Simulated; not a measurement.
# Quasi-harmonic free energies of Al

Aluminum (Al) in the cubic space group Fm3̄m. Phonons at six volumes (PBEsol) give the vibrational free energy that is added to the static energy. Triangles mark the minima; the curves are shifted so that they don't overlap.

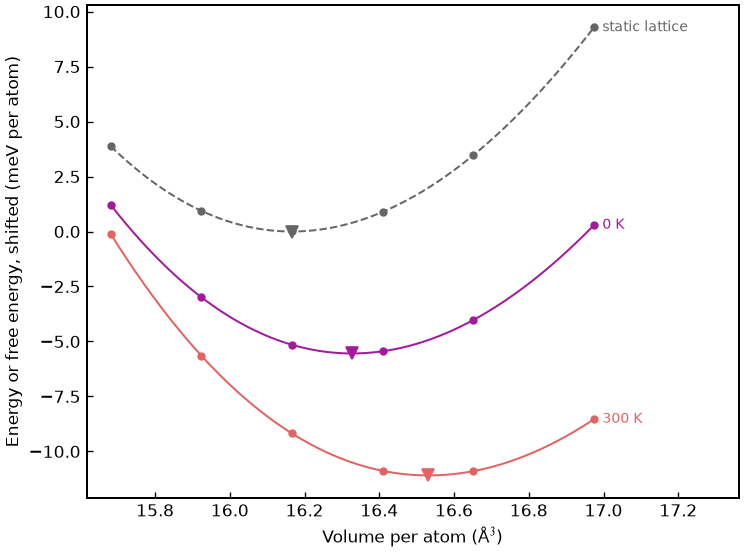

Zero-point vibrations alone move the best volume from 16.17 to 16.33 Å³ per atom, by 0.98 %. At 300 K the minimum lies at 16.53 Å³, 1.3 % above that at 0 K. Where phonons soften on expansion, a larger volume gains entropy, and with temperature that outweighs the elastic cost.

Unless a measurement is named, the values are calculated.

Run time: 36 s on 4 threads of Arm Neoverse V2, shared host (DFPT phonons, PBEsol, Al, 1 atom, k-mesh 20×20×20, cutoff 420 eV, q-mesh 4×4×4).
